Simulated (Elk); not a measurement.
## A series of single points on BiTe

System: BiTe (R-3m, 2 atoms in the cell).
Method: Kohn-Sham DFT of a periodic cell, PBE, APW+lo converged, no spin polarisation (Elk 11.2.3 (patched build)).

The 6 runs differ only in the geometry, by an even scaling of the cell at fixed fractional positions. The structure derives from a Materials Project entry.

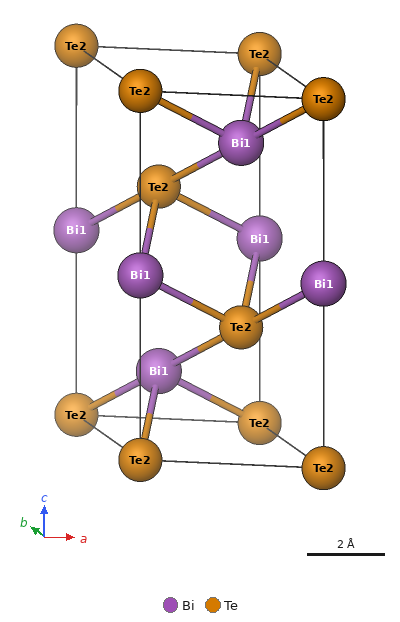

Figure 1. The structure of run 4 (ball-and-stick view of the cell 3 times as large as that of the calculation, set on its symmetry axes, seen slightly off an axis; atoms are numbered from 1 in the order of the input). An atom can appear more than once, as a periodic image.

## The input (elk.in) of run 4
```
tasks
  0

xctype
  20

rgkmax
  10.0

gmaxvr
  20.0

lmaxapw
  10

lmaxo
  10

nrmtscf
  1.5

nxlo
  2

lorbcnd
  .true.

nempty
  8

epspot
  1e-06

epsengy
  1e-05

maxscl
  120

stype
  3

swidth
  0.001837466

tforce
  .true.

sppath
  './'

avec
  4.60857461820 2.66076179641 6.31028953401
  -4.60857461820 2.66076179641 6.31028953401
  0.00000000000 -5.32152359281 6.31028953401

atoms
  2
  'Bi.in'
  1
  0.5000000000 0.5000000000 0.5000000000   0.000 0.000 0.000
  'Te.in'
  1
  0.0000000000 0.0000000000 0.0000000000   0.000 0.000 0.000

ngridk
  7 7 7
```

## Species file Bi.in of run 4
```
 'Bi'                                       : spsymb
 'bismuth'                                  : spname
  -83.0000                                  : spzn
   380947.9285                              : spmass
  0.219529E-06    2.8000    49.7254    700    : rminsp, rmt, rmaxsp, nrmt
  24                                        : nstsp
   1   0   1   2.00000  T                   : nsp, lsp, ksp, occsp, spcore
   2   0   1   2.00000  T
   2   1   1   2.00000  T
   2   1   2   4.00000  T
   3   0   1   2.00000  T
   3   1   1   2.00000  T
   3   1   2   4.00000  T
   3   2   2   4.00000  T
   3   2   3   6.00000  T
   4   0   1   2.00000  T
   4   1   1   2.00000  T
   4   1   2   4.00000  T
   4   2   2   4.00000  T
   4   2   3   6.00000  T
   4   3   3   6.00000  T
   4   3   4   8.00000  T
   5   0   1   2.00000  T
   5   1   1   2.00000  T
   5   1   2   4.00000  T
   5   2   2   4.00000  F
   5   2   3   6.00000  F
   6   0   1   2.00000  F
   6   1   1   1.00000  F
   6   1   2   2.00000  F
   1                                        : apword
    0.1500   0  F                           : apwe0, apwdm, apwve
   0                                        : nlx
   5                                        : nlorb
   0   2                                    : lorbl, lorbord
    0.1500   0  F                           : lorbe0, lorbdm, lorbve
    0.1500   1  F
   1   2                                    : lorbl, lorbord
    0.1500   0  F                           : lorbe0, lorbdm, lorbve
    0.1500   1  F
   2   2                                    : lorbl, lorbord
    0.1500   0  F                           : lorbe0, lorbdm, lorbve
    0.1500   1  F
   2   2                                    : lorbl, lorbord
    0.1500   0  F                           : lorbe0, lorbdm, lorbve
   -0.9498   0  T
   0   2                                    : lorbl, lorbord
    0.1500   0  F                           : lorbe0, lorbdm, lorbve
   -0.5393   0  T
```

## Species file Te.in of run 4
```
 'Te'                                       : spsymb
 'tellurium'                                : spname
  -52.0000                                  : spzn
   232600.5708                              : spmass
  0.277350E-06    2.6000    40.9670    600    : rminsp, rmt, rmaxsp, nrmt
  17                                        : nstsp
   1   0   1   2.00000  T                   : nsp, lsp, ksp, occsp, spcore
   2   0   1   2.00000  T
   2   1   1   2.00000  T
   2   1   2   4.00000  T
   3   0   1   2.00000  T
   3   1   1   2.00000  T
   3   1   2   4.00000  T
   3   2   2   4.00000  T
   3   2   3   6.00000  T
   4   0   1   2.00000  T
   4   1   1   2.00000  T
   4   1   2   4.00000  T
   4   2   2   4.00000  F
   4   2   3   6.00000  F
   5   0   1   2.00000  F
   5   1   1   2.00000  F
   5   1   2   2.00000  F
   1                                        : apword
    0.1500   0  F                           : apwe0, apwdm, apwve
   0                                        : nlx
   5                                        : nlorb
   0   2                                    : lorbl, lorbord
    0.1500   0  F                           : lorbe0, lorbdm, lorbve
    0.1500   1  F
   1   2                                    : lorbl, lorbord
    0.1500   0  F                           : lorbe0, lorbdm, lorbve
    0.1500   1  F
   2   2                                    : lorbl, lorbord
    0.1500   0  F                           : lorbe0, lorbdm, lorbve
    0.1500   1  F
   2   2                                    : lorbl, lorbord
    0.1500   0  F                           : lorbe0, lorbdm, lorbve
   -1.5022   0  T
   0   2                                    : lorbl, lorbord
    0.1500   0  F                           : lorbe0, lorbdm, lorbve
   -0.5594   0  T
```

Command:
```bash
OMP_NUM_THREADS=2 elk
```

Run 3 differs from it as follows:
```diff
-  4.60857461820 2.66076179641 6.31028953401
-  -4.60857461820 2.66076179641 6.31028953401
-  0.00000000000 -5.32152359281 6.31028953401
+  4.54752670678 2.62551576820 6.22669969797
+  -4.54752670678 2.62551576820 6.22669969797
+  0.00000000000 -5.25103153660 6.22669969797
```

## Results, with one run withheld

```tsv
run	volume per atom (Å³)	free energy per atom, from the lowest run given (meV)
1	31.701	22.09
2	32.376	9.35
3	33.050	?
4	34.399	0.00
5	35.074	4.83
6	35.748	12.94
```

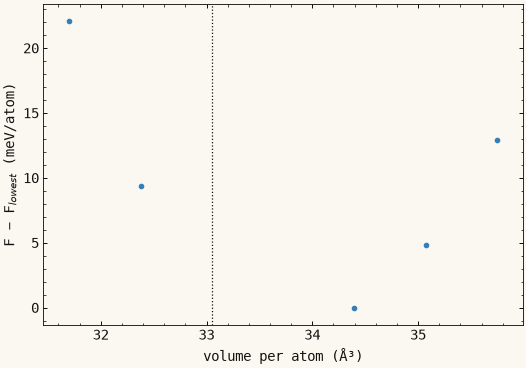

Figure 2. Free energy per atom of the runs given; the dotted line marks run 3.

Estimate the energy of run 3 from the others.

A cubic polynomial in V^(−2/3) (the Birch–Murnaghan form), fitted to the 5 runs given, misses them by under 0.01 meV per atom. With x = V^(−2/3) − 0.09566 Å⁻², it reads F = −1.227 + 290.05 x + 1.2489e+06 x² + 4.5523e+06 x³ (meV per atom). At run 3 it gives 1.79 meV per atom, and the run itself gives 1.82. The fit has its minimum at 33.861 Å³ per atom, where V d²F/dV² gives 47.9 GPa. Cell shape and fractional positions are held, so this is the stiffness under even scaling; the relaxed bulk modulus wasn't computed.

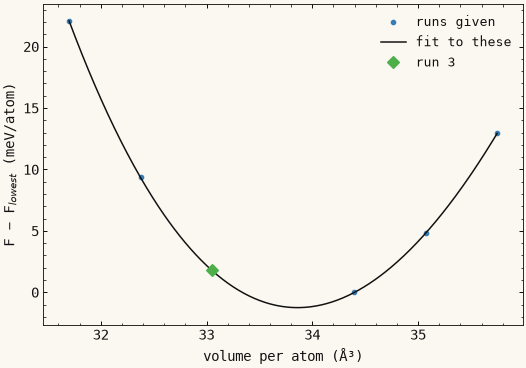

Figure 3. The fit and the withheld run.

## End of the output (run 3)
```
[...]
 interstitial                :    4.026171766
 muffin-tins (core leakage)
  species : 1 (Bi)
   atom 1                    :    81.07446684     (  0.6658826809E-03)
  species : 2 (Te)
   atom 1                    :    49.89936139     (  0.3963873104E-03)
 total in muffin-tins        :    130.9738282
 total calculated charge     :    134.9989413
 total charge                :    135.0000000
 error                       :   0.1058677314E-02

┌──────────────────────────────┐
│ Self-consistent loop stopped │
└──────────────────────────────┘

Warning : core states of species 1 leak from the muffin-tin :   0.6658826809E-03

Warning : core states of species 2 leak from the muffin-tin :   0.3963873104E-03

Wrote STATE.OUT

Warning : forces can be off the total's slope at a low rgkmax or by a GGA

Forces :
 species :    1 (Bi)
  atom :    1
   Hellmann-Feynman          :     0.00000000    0.00000000    0.00000000
   IBS                       :    -0.00000000    0.00000000   -0.00000000
   total force               :     0.00000000    0.00000000    0.00000000
   total magnitude           :     0.00000000
 species :    2 (Te)
  atom :    1
   Hellmann-Feynman          :     0.00000000    0.00000000    0.00000000
   IBS                       :    -0.00000000    0.00000000   -0.00000000
   total force               :    -0.00000000    0.00000000   -0.00000000
   total magnitude           :     0.00000000
```

Warnings of the run: core states of species 1 leak from the muffin-tin; core states of species 2 leak from the muffin-tin; forces can be off the total's slope: 2 to 8 per cent in diamond at rgkmax 7 and under, 4e-4 Ha/bohr in iron by PBE: check them with a larger rgkmax. Spin–orbit coupling is left out, which matters for Bi.

Timing: 6 timed runs behind this (PBE equation of state; inputs of 2 atoms) needed 71 to 83 s of wall time each (median 75 s), on 2 threads of Arm Neoverse V2. The hosts were shared with other jobs, which can slow a run.
